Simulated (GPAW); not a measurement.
# Local fields in the response of BN

BN (space group P6₃/mmc, No. 194); a = 2.498 Å and c = 6.636 Å. GPAW computed the response with PBE, in the random-phase approximation with local fields, on a mesh of 15 × 15 × 5 k-points, with Lorentzian lines of 0.24 eV full width, widened afterwards by a Gaussian of 0.46 eV to dampen the ripples of the k-mesh. The field points along the optic axis.

An outer field makes the electrons answer unevenly within the cell, and that unevenness acts back on them. Leaving it out gives the dashed curve.

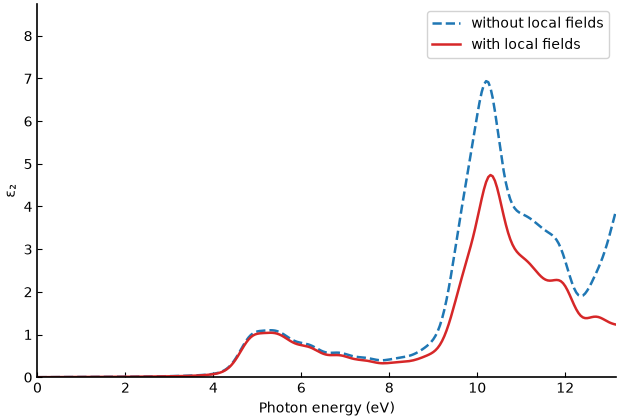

Local fields take the electrons' dielectric constant ε∞ from 2.99 to 2.53, a change of −15.1 %. Over the range shown they shrink the area under ε₂ by 30 %. The tallest peak of ε₂ stays near 10.3 eV while its height goes from 6.94 to 4.74.

Small bumps, above all near the onset, can be left over from the k-mesh. Excitons are missing, so measured absorption is stronger near its onset. The smallest gap of all, 4.27 eV on the mesh, is indirect; the weak absorption that sets in there needs phonons and is missing here. PBE as a rule gives too small gaps, so direct absorption probably starts at a higher energy in the real crystal.

Measured cost of this study's runs, whether or not they are used above (GPAW, PBE, BN, 4 atoms, cutoff 550 eV), all on 1 thread of Arm Neoverse V2, shared host:

| run | k-mesh | local-field cutoff | wall time |
| --- | --- | --- | --- |
| SCF | 12×12×4 | – | 13 s |
| states at fixed density | 15×15×5 | – | 60 s |
| dielectric function | 15×15×5 | 70 eV | 8.2 s |

Each time is that of one step. Some steps read the files of earlier runs, which need not all be listed here.
